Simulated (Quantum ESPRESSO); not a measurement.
# Strain and the band edges of K2Se

Aim: how do the band edges of K2Se move and split under small strains? The cell was relaxed beforehand at this level; its volume lies 10.2 % under that of the starting entry.

Program: Quantum ESPRESSO 7.5. Level of theory: DFT LDA, scalar-relativistic, plane waves, GBRV ultrasoft pseudopotentials. Results are calculated unless marked as measured.

## (1) The starting structure

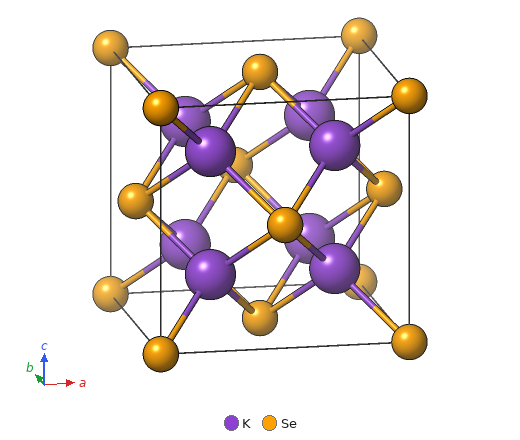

Start, viewed slightly off an axis; potassium purple, selenium orange. This picture shows the conventional cell, with its axes. Some periodic images of atoms are drawn too.

## (2) Ground state

The self-consistent density of the unstrained cell, on which its band runs build.

scf.in reads:

```
 &control
    calculation='scf',
    prefix='x',
    outdir='./tmp',
    pseudo_dir='./pseudo',
    tprnfor=.true.,
    tstress=.true.,
 /
 &system
    ibrav=0,
    nat=3,
    ntyp=2,
    ecutwfc=40.0,
    ecutrho=240.0,
    occupations='fixed',
    nbnd=14,
 /
 &electrons
    conv_thr=1.0d-12,
    mixing_beta=0.7,
    electron_maxstep=100,
 /
ATOMIC_SPECIES
 K      39.0983  K.upf
 Se     78.9710  Se.upf
CELL_PARAMETERS angstrom
     0.000000000    3.703401391    3.703401391
     3.703401391    0.000000000    3.703401391
     3.703401391    3.703401391    0.000000000
ATOMIC_POSITIONS crystal
 K      0.250000000   0.250000000   0.250000000
 K      0.750000000   0.750000000   0.750000000
 Se     0.000000000   0.000000000   0.000000000
K_POINTS automatic
 6 6 6 0 0 0
```

Started as:

```console
> OMP_NUM_THREADS=1 mpirun -n 4 pw.x -nk 4 -in scf.in > scf.out
```

The program printed:

```text
[banners, grids, parts of the stress and lines that vanish by symmetry left out]
Program PWSCF v.7.5
     Message from routine setup:
     using ibrav=0 with symmetry is DISCOURAGED, use correct ibrav instead
[...]
kinetic-energy cutoff     =      40.0000  Ry
     charge density cutoff     =     240.0000  Ry
     scf convergence threshold =      1.0E-12
[...]
Exchange-correlation= SLA  PZ   NOGX NOGC
[...]
convergence has been achieved in  19 iterations
[...]
atom    1 type  1   force =     0.00000000    0.00000000    0.00000000
     atom    2 type  1   force =    -0.00000000   -0.00000000    0.00000000
     atom    3 type  2   force =    -0.00000000   -0.00000000    0.00000000
     Total force =     0.000000     Total SCF correction =     0.000000
[...]
total   stress  (Ry/bohr**3)                   (kbar)     P=       -4.02
[...]
XML data file, charge density, pseudopotentials, collected wavefunctions

   JOB DONE.

[key lines of the parts left out:]
!    total energy              =    -157.36225845 Ry
```

Elapsed: 11 s, on 4 MPI ranks of Arm Neoverse V2, shared host; peak memory 0.1 GiB; 43 s of CPU time.

Numbers from this step:

```
free energy                  : -2141.0226 eV
energy per atom              : -713.6742 eV
volume per atom              : 33.86 Å³
pressure                     : -0.4020 GPa
gap on the ground-state mesh : 2.110 eV
```

At this level the gap is 2.11 eV on the k-mesh of the self-consistent run, which can miss the band edges.

## (3) Curvature at the band edges

Central differences along 13 directions give the curvature at each extremum. Two step lengths are used, which the caption names.

bands.in reads:

```
 &control
  verbosity = 'high'
    calculation='bands',
    prefix='x',
    outdir='./tmp',
    pseudo_dir='./pseudo',
 /
 &system
  nbnd = 21
    ibrav=0,
    nat=3,
    ntyp=2,
    ecutwfc=40.0,
    ecutrho=240.0,
    occupations='fixed',
 /
 &electrons
  diago_full_acc = .true.
  diago_thr_init = 1.0d-9
    conv_thr=1.0d-12,
    mixing_beta=0.7,
    electron_maxstep=100,
 /
ATOMIC_SPECIES
 K      39.0983  K.upf
 Se     78.9710  Se.upf
CELL_PARAMETERS angstrom
     0.000000000    3.703401391    3.703401391
     3.703401391    0.000000000    3.703401391
     3.703401391    3.703401391    0.000000000
ATOMIC_POSITIONS crystal
 K      0.250000000   0.250000000   0.250000000
 K      0.750000000   0.750000000   0.750000000
 Se     0.000000000   0.000000000   0.000000000
K_POINTS crystal
 106
   0.000000000  0.000000000  0.000000000 1
   0.000000000  0.004715317  0.004715317 1
   0.004715317  0.000000000  0.004715317 1
   0.004715317  0.004715317  0.000000000 1
   0.003334233  0.003334233  0.006668465 1
  -0.003334233  0.003334233  0.000000000 1
   0.003334233  0.006668465  0.003334233 1
  -0.003334233  0.000000000  0.003334233 1
      [... 98 more points cut here ...]
```

Started as:

```console
> OMP_NUM_THREADS=1 mpirun -n 4 pw.x -nk 4 -in bands.in > bands.out
```

The program printed:

```text
[banners, grids, parts of the stress and lines that vanish by symmetry left out]
[banner, memory and clock lines left out]
Program PWSCF v.7.5

[...]
kinetic-energy cutoff     =      40.0000  Ry
     charge density cutoff     =     240.0000  Ry
     Exchange-correlation= SLA  PZ   NOGX NOGC
                           (   1   1   0   0   0   0   0)
[...]
48 Sym. Ops., with inversion, found
[...]
number of k points=   106
[...]
End of band structure calculation
[...]
XML data file, pseudopotentials, collected wavefunctions
```

Run time: 51 s. Hardware: 4 MPI ranks; peak memory 0.09 GiB.

Numbers from this step:

* gap: 2.11 eV
* least direct gap at the extrema: 2.359 eV

Principal masses from central differences at 0.008 and 0.03 1/Å; none where several bands meet, where no mass tensor could be fitted or where the gap at the point is too small for a parabola; 0.04 and 0.08 1/Å away from Γ, extrapolated to zero step, since the plane-wave count jumps with k. Band extrema:

```
      band  point  k1   k2   k3  valleys in the zone  degeneracy  E - E_VBM (eV)  direct gap there (eV)  m1 (m_e)  m2 (m_e)  m3 (m_e)  DOS mass of one valley (m_e)  conductivity mass (m_e)  non-parabolicity (1/eV)
conduction      Γ   0    0    0                    1           1            2.11                  2.359     0.301     0.301     0.301                         0.301                    0.301                        -
   valence      X   0  0.5  0.5                    3           2               0                  3.173         -         -         -                             -                        -                        -
```

The refined gap is 2.110 eV, within a few meV of the value on the ground-state mesh.

## (4) Ground state of the strained cell: uniform, +1 %

Uniform scaling of the cell gives the volume potentials and the stiffness against it.

The cell differs from the one that the last finished run ended in (a 5.237 → 5.290 Å, b 5.237 → 5.290 Å, c 5.237 → 5.290 Å).

Edit scf.in of step 2 so:

```diff
@@ -18,3 +18,3 @@
  &electrons
-    conv_thr=1.0d-12,
+    conv_thr=1.0d-10,
     mixing_beta=0.7,
@@ -26,5 +26,5 @@
 CELL_PARAMETERS angstrom
-     0.000000000    3.703401391    3.703401391
-     3.703401391    0.000000000    3.703401391
-     3.703401391    3.703401391    0.000000000
+     0.000000000    3.740435405    3.740435405
+     3.740435405    0.000000000    3.740435405
+     3.740435405    3.740435405    0.000000000
 ATOMIC_POSITIONS crystal
@@ -34,2 +34,2 @@
 K_POINTS automatic
- 6 6 6 0 0 0
+ 4 4 4 0 0 0
```

Started as:

```console
> OMP_NUM_THREADS=1 mpirun -n 4 pw.x -nk 4 -in scf.in > scf.out
```

The program printed:

```text
[banners, grids, parts of the stress and lines that vanish by symmetry left out]
[banner, memory and clock lines left out]
Program PWSCF v.7.5

[...]
kinetic-energy cutoff     =      40.0000  Ry
     charge density cutoff     =     240.0000  Ry
     scf convergence threshold =      1.0E-10
[...]
Exchange-correlation= SLA  PZ   NOGX NOGC
                           (   1   1   0   0   0   0   0)
[...]
convergence has been achieved in  19 iterations
[...]
atom    1 type  1   force =     0.00000000    0.00000000   -0.00000000
     atom    2 type  1   force =     0.00000000   -0.00000000   -0.00000000
     atom    3 type  2   force =     0.00000000   -0.00000000   -0.00000000
     Total force =     0.000000     Total SCF correction =     0.000000
[...]
total   stress  (Ry/bohr**3)                   (kbar)     P=      -10.14
[...]
XML data file, charge density, pseudopotentials, collected wavefunctions


[key lines of the parts left out:]
!    total energy              =    -157.36226757 Ry
```

Elapsed: 8 s, on 4 MPI ranks; peak memory 0.22 GiB.

A gap read on the k-mesh alone can miss the band edges.

## (5) Strained cell: uniform, +1 %

The levels at the band extrema in this cell.

bands.in reads:

```
 &control
  verbosity = 'high'
    calculation='bands',
    prefix='x',
    outdir='./tmp',
    pseudo_dir='./pseudo',
 /
 &system
  nbnd = 19
    ibrav=0,
    nat=3,
    ntyp=2,
    ecutwfc=40.0,
    ecutrho=240.0,
    occupations='fixed',
 /
 &electrons
  diago_full_acc = .true.
  diago_thr_init = 1.0d-9
    conv_thr=1.0d-10,
    mixing_beta=0.7,
    electron_maxstep=100,
 /
ATOMIC_SPECIES
 K      39.0983  K.upf
 Se     78.9710  Se.upf
CELL_PARAMETERS angstrom
     0.000000000    3.740435405    3.740435405
     3.740435405    0.000000000    3.740435405
     3.740435405    3.740435405    0.000000000
ATOMIC_POSITIONS crystal
 K      0.250000000   0.250000000   0.250000000
 K      0.750000000   0.750000000   0.750000000
 Se     0.000000000   0.000000000   0.000000000
K_POINTS crystal
 4
   0.000000000  0.000000000  0.000000000 1
   0.000000000  0.500000000  0.500000000 1
   0.500000000  0.000000000  0.500000000 1
   0.500000000  0.500000000  0.000000000 1
```

Started as:

```console
> OMP_NUM_THREADS=1 mpirun -n 4 pw.x -nk 4 -in bands.in > bands.out
```

The program printed:

```text
[banners, grids, parts of the stress and lines that vanish by symmetry left out]
[banner, memory and clock lines left out]
Program PWSCF v.7.5

[...]
kinetic-energy cutoff     =      40.0000  Ry
     charge density cutoff     =     240.0000  Ry
     Exchange-correlation= SLA  PZ   NOGX NOGC
                           (   1   1   0   0   0   0   0)
[...]
48 Sym. Ops., with inversion, found
[...]
number of k points=     4
[...]
End of band structure calculation
[...]
XML data file, pseudopotentials, collected wavefunctions
```

It took 3.3 s on 4 MPI ranks; peak memory 0.22 GiB.

From the highest filled level of the list; bands 1 to 12 are filled. Levels at the listed points:

```
 k1   k2   k3  band 10 (eV)  band 11 (eV)  band 12 (eV)  band 13 (eV)  band 14 (eV)  band 15 (eV)
  0    0    0       -0.2158       -0.2158       -0.2158         2.048         5.159         5.159
  0  0.5  0.5       -0.8977             0             0          3.18         4.866         6.279
0.5    0  0.5       -0.8977             0             0          3.18         4.866         6.279
0.5  0.5    0       -0.8977             0             0          3.18         4.866         6.279
```

## (6) Ground state of the strained cell: uniform, -1 %

The same strain reversed: the difference of the two runs gives the linear term.

The cell differs from the one that the last finished run ended in (a 5.290 → 5.185 Å, b 5.290 → 5.185 Å, c 5.290 → 5.185 Å).

Edit scf.in of step 4 so:

```diff
@@ -26,5 +26,5 @@
 CELL_PARAMETERS angstrom
-     0.000000000    3.740435405    3.740435405
-     3.740435405    0.000000000    3.740435405
-     3.740435405    3.740435405    0.000000000
+     0.000000000    3.666367377    3.666367377
+     3.666367377    0.000000000    3.666367377
+     3.666367377    3.666367377    0.000000000
 ATOMIC_POSITIONS crystal
```

Started as:

```console
> OMP_NUM_THREADS=1 mpirun -n 4 pw.x -nk 4 -in scf.in > scf.out
```

The program printed:

```text
[banners, grids, parts of the stress and lines that vanish by symmetry left out]
[banner, memory and clock lines left out]
Program PWSCF v.7.5

[...]
kinetic-energy cutoff     =      40.0000  Ry
     charge density cutoff     =     240.0000  Ry
     scf convergence threshold =      1.0E-10
[...]
Exchange-correlation= SLA  PZ   NOGX NOGC
                           (   1   1   0   0   0   0   0)
[...]
convergence has been achieved in  20 iterations
[...]
atom    1 type  1   force =    -0.00000000   -0.00000000    0.00000000
     atom    2 type  1   force =     0.00000000    0.00000000   -0.00000000
     atom    3 type  2   force =     0.00000000    0.00000000    0.00000000
     Total force =     0.000000     Total SCF correction =     0.000000
[...]
total   stress  (Ry/bohr**3)                   (kbar)     P=        2.96
[...]
XML data file, charge density, pseudopotentials, collected wavefunctions


[key lines of the parts left out:]
!    total energy              =    -157.36114871 Ry
```

It took 6.2 s on 4 MPI ranks; peak memory 0.22 GiB.

The run ends at a pressure of 0.30 GPa.

## (7) Strained cell: uniform, -1 %

Edit bands.in of step 5 so:

```diff
@@ -27,5 +27,5 @@
 CELL_PARAMETERS angstrom
-     0.000000000    3.740435405    3.740435405
-     3.740435405    0.000000000    3.740435405
-     3.740435405    3.740435405    0.000000000
+     0.000000000    3.666367377    3.666367377
+     3.666367377    0.000000000    3.666367377
+     3.666367377    3.666367377    0.000000000
 ATOMIC_POSITIONS crystal
```

Started as:

```console
> OMP_NUM_THREADS=1 mpirun -n 4 pw.x -nk 4 -in bands.in > bands.out
```

The program printed:

```text
[banners, grids, parts of the stress and lines that vanish by symmetry left out]
[banner, memory and clock lines left out]
Program PWSCF v.7.5

[...]
kinetic-energy cutoff     =      40.0000  Ry
     charge density cutoff     =     240.0000  Ry
     Exchange-correlation= SLA  PZ   NOGX NOGC
                           (   1   1   0   0   0   0   0)
[...]
48 Sym. Ops., with inversion, found
[...]
number of k points=     4
[...]
End of band structure calculation
[...]
XML data file, pseudopotentials, collected wavefunctions
```

The job ended after 2.8 s (4 MPI ranks; peak memory 0.22 GiB; 11 s of CPU time).

From the highest filled level of the list; bands 1 to 12 are filled. Levels at the listed points:

```csv
k1,k2,k3,band 10 (eV),band 11 (eV),band 12 (eV),band 13 (eV),band 14 (eV),band 15 (eV)
0,0,0,-0.286,-0.286,-0.286,2.171,5.139,5.139
0,0.5,0.5,-0.9763,0,0,3.161,4.955,6.313
0.5,0,0.5,-0.9763,0,0,3.161,4.955,6.313
0.5,0.5,0,-0.9763,0,0,3.161,4.955,6.313
```

## (8) Ground state of the strained cell: along z, +1 %

A stretch along z lowers the symmetry: it can split degenerate edges and shift valleys on the z axis against those on x and y.

The cell differs from the one that the last finished run ended in (a 5.185 → 5.264 Å, b 5.185 → 5.264 Å, c 5.185 → 5.237 Å, γ 60.0 → 59.7°).

Edit scf.in of step 6 so:

```diff
@@ -26,5 +26,5 @@
 CELL_PARAMETERS angstrom
-     0.000000000    3.666367377    3.666367377
-     3.666367377    0.000000000    3.666367377
-     3.666367377    3.666367377    0.000000000
+     0.000000000    3.703401391    3.740435405
+     3.703401391    0.000000000    3.740435405
+     3.703401391    3.703401391    0.000000000
 ATOMIC_POSITIONS crystal
```

Started as:

```console
> OMP_NUM_THREADS=1 mpirun -n 4 pw.x -nk 4 -in scf.in > scf.out
```

The program printed:

```text
[banners, grids, parts of the stress and lines that vanish by symmetry left out]
[banner, memory and clock lines left out]
Program PWSCF v.7.5

[...]
kinetic-energy cutoff     =      40.0000  Ry
     charge density cutoff     =     240.0000  Ry
     scf convergence threshold =      1.0E-10
[...]
Exchange-correlation= SLA  PZ   NOGX NOGC
                           (   1   1   0   0   0   0   0)
[...]
convergence has been achieved in  24 iterations
[...]
atom    1 type  1   force =     0.00000000    0.00000000   -0.00000000
     atom    2 type  1   force =     0.00000000   -0.00000000    0.00000000
     atom    3 type  2   force =    -0.00000000    0.00000000    0.00000000
     Total force =     0.000000     Total SCF correction =     0.000000
[...]
total   stress  (Ry/bohr**3)                   (kbar)     P=       -6.18
[...]
XML data file, charge density, pseudopotentials, collected wavefunctions


[key lines of the parts left out:]
!    total energy              =    -157.36228362 Ry
```

Wall time 13 s (4 MPI ranks); peak memory 0.22 GiB; 50 s of CPU time.

The run ends at a pressure of -0.62 GPa.

## (9) Strained cell: along z, +1 %

Edit bands.in of step 7 so:

```diff
@@ -27,5 +27,5 @@
 CELL_PARAMETERS angstrom
-     0.000000000    3.666367377    3.666367377
-     3.666367377    0.000000000    3.666367377
-     3.666367377    3.666367377    0.000000000
+     0.000000000    3.703401391    3.740435405
+     3.703401391    0.000000000    3.740435405
+     3.703401391    3.703401391    0.000000000
 ATOMIC_POSITIONS crystal
```

Started as:

```console
> OMP_NUM_THREADS=1 mpirun -n 4 pw.x -nk 4 -in bands.in > bands.out
```

The program printed:

```text
[banners, grids, parts of the stress and lines that vanish by symmetry left out]
[banner, memory and clock lines left out]
Program PWSCF v.7.5

[...]
kinetic-energy cutoff     =      40.0000  Ry
     charge density cutoff     =     240.0000  Ry
     Exchange-correlation= SLA  PZ   NOGX NOGC
                           (   1   1   0   0   0   0   0)
[...]
16 Sym. Ops., with inversion, found
[...]
number of k points=     4
[...]
c_bands:  2 eigenvalues not converged
[...]
End of band structure calculation
[...]
XML data file, pseudopotentials, collected wavefunctions
```

It took 3.3 s on 4 MPI ranks; peak memory 0.22 GiB; 13 s of CPU time.

From the highest filled level of the list; bands 1 to 12 are filled. Levels at the listed points:

| k1 | k2 | k3 | band 10 (eV) | band 11 (eV) | band 12 (eV) | band 13 (eV) | band 14 (eV) | band 15 (eV) |
| --- | --- | --- | --- | --- | --- | --- | --- | --- |
| 0 | 0 | 0 | -0.2552 | -0.2439 | -0.2439 | 2.079 | 5.123 | 5.164 |
| 0 | 0.5 | 0.5 | -0.9277 | -0.0181 | -0.0121 | 3.172 | 4.876 | 6.288 |
| 0.5 | 0 | 0.5 | -0.9277 | -0.0181 | -0.0121 | 3.172 | 4.876 | 6.288 |
| 0.5 | 0.5 | 0 | -0.9435 | 0 | 0 | 3.152 | 4.908 | 6.264 |

## (10) Ground state of the strained cell: along z, -1 %

The opposite sign, so that central differences cancel the even orders.

The cell differs from the one that the last finished run ended in (a 5.264 → 5.211 Å, b 5.264 → 5.211 Å, α 60.2 → 59.8°, β 60.2 → 59.8°, γ 59.7 → 60.3°).

Edit scf.in of step 8 so:

```diff
@@ -26,4 +26,4 @@
 CELL_PARAMETERS angstrom
-     0.000000000    3.703401391    3.740435405
-     3.703401391    0.000000000    3.740435405
+     0.000000000    3.703401391    3.666367377
+     3.703401391    0.000000000    3.666367377
      3.703401391    3.703401391    0.000000000
```

Started as:

```console
> OMP_NUM_THREADS=1 mpirun -n 4 pw.x -nk 4 -in scf.in > scf.out
```

The program printed:

```text
[banners, grids, parts of the stress and lines that vanish by symmetry left out]
[banner, memory and clock lines left out]
Program PWSCF v.7.5

[...]
kinetic-energy cutoff     =      40.0000  Ry
     charge density cutoff     =     240.0000  Ry
     scf convergence threshold =      1.0E-10
[...]
Exchange-correlation= SLA  PZ   NOGX NOGC
                           (   1   1   0   0   0   0   0)
[...]
convergence has been achieved in  23 iterations
[...]
atom    1 type  1   force =     0.00000000    0.00000000   -0.00000000
     atom    2 type  1   force =     0.00000000    0.00000000   -0.00000000
     atom    3 type  2   force =     0.00000000    0.00000000   -0.00000000
     Total force =     0.000000     Total SCF correction =     0.000000
[...]
total   stress  (Ry/bohr**3)                   (kbar)     P=       -1.87
[...]
XML data file, charge density, pseudopotentials, collected wavefunctions


[key lines of the parts left out:]
!    total energy              =    -157.36188881 Ry
```

Wall time 9.9 s (4 MPI ranks); peak memory 0.22 GiB; 39 s of CPU time.

The run ends at a pressure of -0.19 GPa.

## (11) Strained cell: along z, -1 %

Edit bands.in of step 9 so:

```diff
@@ -27,4 +27,4 @@
 CELL_PARAMETERS angstrom
-     0.000000000    3.703401391    3.740435405
-     3.703401391    0.000000000    3.740435405
+     0.000000000    3.703401391    3.666367377
+     3.703401391    0.000000000    3.666367377
      3.703401391    3.703401391    0.000000000
```

Started as:

```console
> OMP_NUM_THREADS=1 mpirun -n 4 pw.x -nk 4 -in bands.in > bands.out
```

The program printed:

```text
[banners, grids, parts of the stress and lines that vanish by symmetry left out]
[banner, memory and clock lines left out]
Program PWSCF v.7.5

[...]
kinetic-energy cutoff     =      40.0000  Ry
     charge density cutoff     =     240.0000  Ry
     Exchange-correlation= SLA  PZ   NOGX NOGC
                           (   1   1   0   0   0   0   0)
[...]
16 Sym. Ops., with inversion, found
[...]
number of k points=     4
[...]
c_bands:  1 eigenvalues not converged
[...]
End of band structure calculation
[...]
XML data file, pseudopotentials, collected wavefunctions
```

Run time: 2.9 s. Hardware: 4 MPI ranks; peak memory 0.22 GiB; 11 s of CPU time.

From the highest filled level of the list; bands 1 to 12 are filled. Levels at the listed points:

```csv
k1,k2,k3,band 10 (eV),band 11 (eV),band 12 (eV),band 13 (eV),band 14 (eV),band 15 (eV)
0,0,0,-0.2727,-0.2727,-0.2616,2.122,5.118,5.16
0,0.5,0.5,-0.9624,-0.006,0,3.154,4.929,6.285
0.5,0,0.5,-0.9624,-0.006,0,3.154,4.929,6.285
0.5,0.5,0,-0.9465,-0.018,-0.018,3.175,4.898,6.312
```

(Continued in part 2 of 2.)

[Launcher and loader lines and one remark on files are left out of these logs.]

[Logs are printed without paths, hosts, clocks, repeated set-up lines and the standing remarks that a program may print on its own settings, such as how far it seeks lower states.]

[Hosts, paths, dates, database ids (printed as entryN), source tags and the programs' standing remarks are cut or masked in the printed files.]
